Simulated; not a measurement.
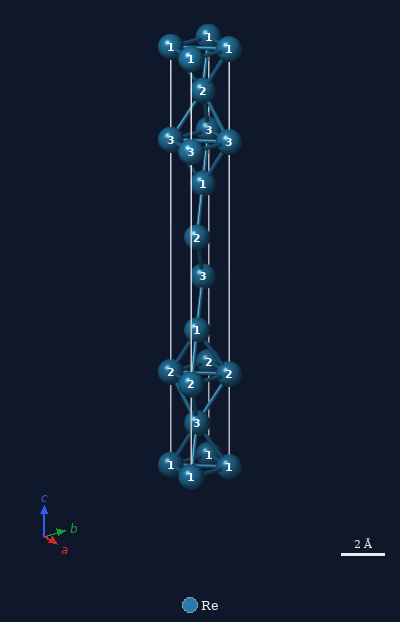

*The input geometry (ball-and-stick view of the cell 3 times as large as that of the calculation, set on its symmetry axes, seen slightly off an axis; atoms are numbered from 1 in the order of the input).*

Near neighbours in the crystal (not all of them lie inside the picture): Re has 12 Re at 2.74 to 2.77 Å.

## Re: single-point calculation

- system: Re (R-3m, 3 atoms in the cell)
- method: DFT PBE, scalar-relativistic, plane waves, PAW; levels and slopes on a dense k mesh at the converged density, no spin polarisation

The structure derives from a Materials Project entry. Figures and captions count atoms from 1; the log counts them from 0 in places.

Log:
```
basis.fft_grid_basis auto: the FFT boxes are laid along the combinations [[1, 0, -1], [0, 1, -1], [0, 0, 1]] of the cell's own vectors, 2.768, 2.768 and 6.887 Å long. The dense box has 20×20×48 points. Along the cell's own vectors, as sized, it would have 48×48×48, 5.76 times as many. Of the 12 symmetry operations that the crystal satisfies within crystal.symmetry.tolerance (time reversal apart; of a slab, those that keep its plane) the dense box along the cell's own vectors carries 12, and the one as laid loses 8 of those. basis.fft_grid_basis: typed keeps the cell's own vectors: state it where this run's energies or levels are differenced outside the engine with another run's, or held beside a run that keeps those vectors.
Engine: dft, aarch64-unknown-linux-gnu
Pseudopotentials: kind: paw
Pseudopotential: Re, paw, valence charge 15, recommended cutoff 420 eV (normal), Re.paw
Functional definition: PBE
  parameter kappa = 0.804
  parameter beta = 0.06672455060314922
  exchange = pbe_x(kappa = kappa, mu = beta*pi^2/3)
  correlation = pbe_c(beta = beta)
Crystal: 3 atoms, lattice volume = 44.443 Å³
Basis set: ecut = 420 eV, 887 PW (Γ), FFT grids on a1−a3, a2−a3, a3, exchange–correlation on 40×40×96 points (8 copies of the dense FFT grid, shifted against one another)
Bands: 27, of which v1, the nominal top of the filled ones, is band 23 counted from 1 (22 counted from 0)
Symmetry: 12 space group operations
Space group: R-3m (ITA 166), of the structure as read, at distance tolerance 3.5e-5 Å
k-points: 580 of 5832
Non-local potential: Re, projectors of the file, l = 0: 3, l = 1: 2, l = 2: 2, l = 3: 1
PAW form: soft (Blöchl's): semilocal exchange-correlation on the pseudo side does not see the compensation charge
PAW one-centre angular grid: Re, 590 points (default); XC on 64 Gauss nodes
Initial density: superposition of atomic densities (neutral atoms: chi_scale 0, normalization atom), corrected by the library's trained network
Initial wavefunctions: pseudopotential atomic-orbital guess
Functional: x = pbe(κ = 0.804, μ = 0.2195149727645171), c = pbe(β = 0.06672455060314922)
SCF iter   1: F=—  HF=-32604.189650 eV  |F-HF|=—  |Δ(HF+E_count)|=         —  Δρ=7.57e-3  dr2=9.56e-3  ethr=1.77e-3  ⟨swp⟩=5.7  Hψ=60041  notcnv=0
preconditioner: auto → Kerker (q_TF=auto, 2.734 Å⁻¹)  [metal: Δε(μ)=0.004 eV  Ē_g=5.460 eV  σ=0.050 eV  W_gap=0.04  n_scr=16 (ndim 8)  ℏωp=25.5 eV  f_vac=0.000  D(μ)=2.25/eV (n_scr^D=24)]
SCF iter   2: F=—  HF=-32604.192880 eV  |F-HF|=—  |Δ(HF+E_count)|=   3.23e-3  Δρ=4.42e-3  dr2=3.54e-3  ethr=2.12e-5  ⟨swp⟩=1.7  Hψ=22941  notcnv=0
SCF iter   3: F=—  HF=-32604.194113 eV  |F-HF|=—  |Δ(HF+E_count)|=   1.23e-3  Δρ=3.40e-4  dr2=3.74e-5  ethr=7.87e-6  ⟨swp⟩=2.3  Hψ=23638  notcnv=0
SCF iter   4: F=—  HF=-32604.194128 eV  |F-HF|=—  |Δ(HF+E_count)|=   1.52e-5  Δρ=5.56e-5  dr2=8.54e-7  ethr=8.32e-8  ⟨swp⟩=2.4  Hψ=26159  notcnv=0
SCF iter   5: F=—  HF=-32604.194127 eV  |F-HF|=—  |Δ(HF+E_count)|=   1.13e-6  Δρ=1.80e-5  dr2=8.82e-8  ethr=1.90e-9  ⟨swp⟩=1.1  Hψ=16620  notcnv=0
SCF iter   6: F=—  HF=-32604.194127 eV  |F-HF|=—  |Δ(HF+E_count)|=   6.68e-9  Δρ=1.95e-6  dr2=1.23e-9  ethr=1.96e-10  ⟨swp⟩=2.7  Hψ=25903  notcnv=0
SCF iter   7: F=—  HF=-32604.194127 eV  |F-HF|=—  |Δ(HF+E_count)|=  1.71e-10  Δρ=2.96e-7  dr2=3.71e-11  ethr=2.73e-12  ⟨swp⟩=2.0  Hψ=21553  notcnv=0  defer=1
SCF iter   8: F=-32604.194127 eV  HF=-32604.194127 eV  |F-HF|=0.00e0  |Δ(HF+E_count)|=  3.64e-12  Δρ=6.00e-8  dr2=1.87e-12  ethr=1.00e-12  ⟨swp⟩=6.2  Hψ=66838  notcnv=0
SCF 1 converged in 8 iterations: F = -32604.194127 eV  dr2 = 1.87e-12
  greatest PAW one-centre occupation: 1.000 electrons in one spin orbital (limit 2), on the Re atom at site 0 (counted from 0), in its partial waves of l = 0
```

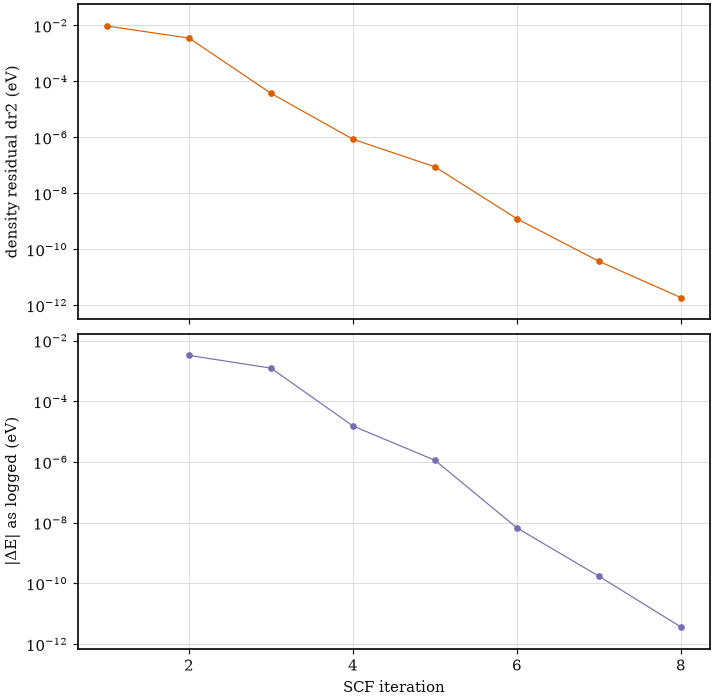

*Convergence of the self-consistent field: density residual dr2 and size of the energy change against the SCF iteration.*

The residual falls at every step.

```
NSCF: frozen V_eff on 580 k-points
SCF converged after 8 iterations
Free energy (F): -32604.194127 eV
Harris-Foulkes:  -32604.194127 eV  (|F-HF|=0.00e0)
Internal energy: -32604.191328 eV  (E = F + TS)
E sigma→0 (E₀):  -32604.192728 eV
Entropy (-TS):   -0.002800 eV (-0.933 meV/atom)
Fermi energy:    23.906521 eV
--- Per-component energies (eV) ---
  E_band       = -222.444718
  E_kinetic    = 1623.429806
  E_local      = -2289.341086  (includes V_loc(G=0)·N_el)
  E_nonlocal   = 145.287235
  E_hartree    = 820.519015
  E_xc         = -1212.180484
  E_vxc        = -912.562704  (∫ρ·V_xc dr)
  E_paw        = -25976.891555  (= ΣΔE_a)
  E_vpaw       = -430.295770  (= ΣTr[D̂ρ^β])
  E_aug_tail   = -0.000221  (compensation charges beyond the density's cutoff)
  E_ewald      = -5715.014038
  E_smearing   = -0.002800  (= −TS)
  E_closure    = 0.000000  (closes the sum)
  Σ components = -32604.194127   (vs F -32604.194127, Δ=0.00e0)
--- Forces (eV/Å), atoms counted from 1 ---
  atom   1  Re     0.00000000    -0.00000000    -0.00000000
  atom   2  Re     0.00000000     0.00000000    -0.01867983
  atom   3  Re     0.00000000    -0.00000000     0.01867983
  max |Σ_I F_I| component: 2.63e-31 eV/Å
--- Stress (GPa, compression-positive) ---
        3.677041       0.000000       0.000000
        0.000000       3.677041       0.000000
        0.000000       0.000000       3.129031
  P = ⅓ Tr σ = 3.4944 GPa (34.944 kbar)
--- Band table (eV; the first three rows and the last of 580) ---
  k-point 0: bands = ["-55.9966", "-55.8957", "-55.8582", "-18.2105", "-18.1704", "-17.4537", "-17.4537", "-17.3759", "-17.3759", "-17.2660", "-17.2660", "-17.2533", "13.9842", "17.0466", "17.1039", "21.9552", "21.9552", "22.0752", "22.1212", "22.2890", "22.3551", "22.3551", "22.7441", "22.7441", "24.4511", "24.4511", "26.4774"]
  k-point 1: bands = ["-55.9939", "-55.8938", "-55.8564", "-18.2136", "-18.1583", "-17.4781", "-17.4612", "-17.3984", "-17.3834", "-17.2949", "-17.2703", "-17.2583", "14.1135", "17.1592", "17.2422", "21.6302", "21.7804", "21.9842", "22.0517", "22.1922", "22.4640", "22.6022", "22.8286", "22.8424", "24.3271", "24.3612", "26.5257"]
  k-point 2: bands = ["-55.9859", "-55.8883", "-55.8512", "-18.2137", "-18.1349", "-17.5480", "-17.4826", "-17.4602", "-17.4049", "-17.3772", "-17.2830", "-17.2726", "14.4895", "17.4799", "17.6306", "21.0072", "21.2662", "21.6859", "21.9969", "22.3263", "22.7845", "22.8578", "22.8734", "23.0505", "24.0655", "24.1784", "26.6235"]
  k-point 579: bands = ["-55.9877", "-55.9187", "-55.8442", "-18.4826", "-17.5977", "-17.5556", "-17.4701", "-17.4701", "-17.3365", "-17.3365", "-17.2890", "-17.2890", "15.1730", "15.2430", "17.2344", "21.6255", "21.6361", "22.0118", "22.0118", "22.2982", "22.2982", "22.6613", "22.6613", "24.4031", "25.0091", "25.0091", "25.5671"]
--- Fermi surface from the table of eigenstates, both spin states counted (twice the sheets' area in a run without spin) ---
  How far the three rows differ hints at the mesh's error and does not bound it.
  reading                E - E_F (eV)   area (Å⁻²)  resistivity times mean free path along x, y, z (Ω·m²), under one mean free path over the surface
  by tetrahedra               -0.0094       47.407  6.7291e-16  6.7291e-16  5.9528e-16
  by the states' slopes       -0.0220       49.843  6.4989e-16  6.4989e-16  5.5136e-16
  on every second point        0.0066       41.456  7.7982e-16  7.7982e-16  6.6515e-16
```

The run was set up as follows.

Input file:
```yaml
crystal:
  lattice:
    - [1.38392315, 0.7990084, 6.69860809]
    - [-1.38392315, 0.7990084, 6.69860809]
    - [0.0, -1.59801681, 6.69860809]
  atoms:
    - { symbol: Re, position: [0.0, 0.0, 0.0] }
    - { symbol: Re, position: [0.22217388, 0.22217388, 0.22217388] }
    - { symbol: Re, position: [0.77782612, 0.77782612, 0.77782612] }
basis:
  ecutwfc: 420
kpoints:
  mp_grid: { grid: [18, 18, 18] }
hamiltonian:
  xc: pbe
scf:
  occupations: { method: gaussian, width: 0.05 }
output:
  forces: true
  eigenvalues: true
  eigenstates:
    nscf_kmesh: { grid: [18, 18, 18] }
    top_band: c6
    de_dk: true
    localisation: false
  stress: true
checkpoint:
  write: ck
  compress: false
  write_wavefunctions: false
  write_every: 100000
```

Launched with:
```bash
dft run input.yaml --threads 1 --pin off --max-ram 3072MiB --backend cpu --events-out ev --progress --plain --runs-dir out
```

Key numbers:

```tsv
quantity	value
outcome	converged
space group (tolerance 0.01 Å)	R-3m (166)
electrons treated	45
free energy	−32604.1941 eV
Fermi energy	23.907 eV
pressure	3.49 GPa
largest force (length of the vector)	0.019 eV/Å
hardware	1 thread of Arm Neoverse V1, 24 GiB of memory available, shared host
wall time	64 s
peak memory	0.69 GiB
```

Remarks:

Spin–orbit coupling is left out, which matters for Re.
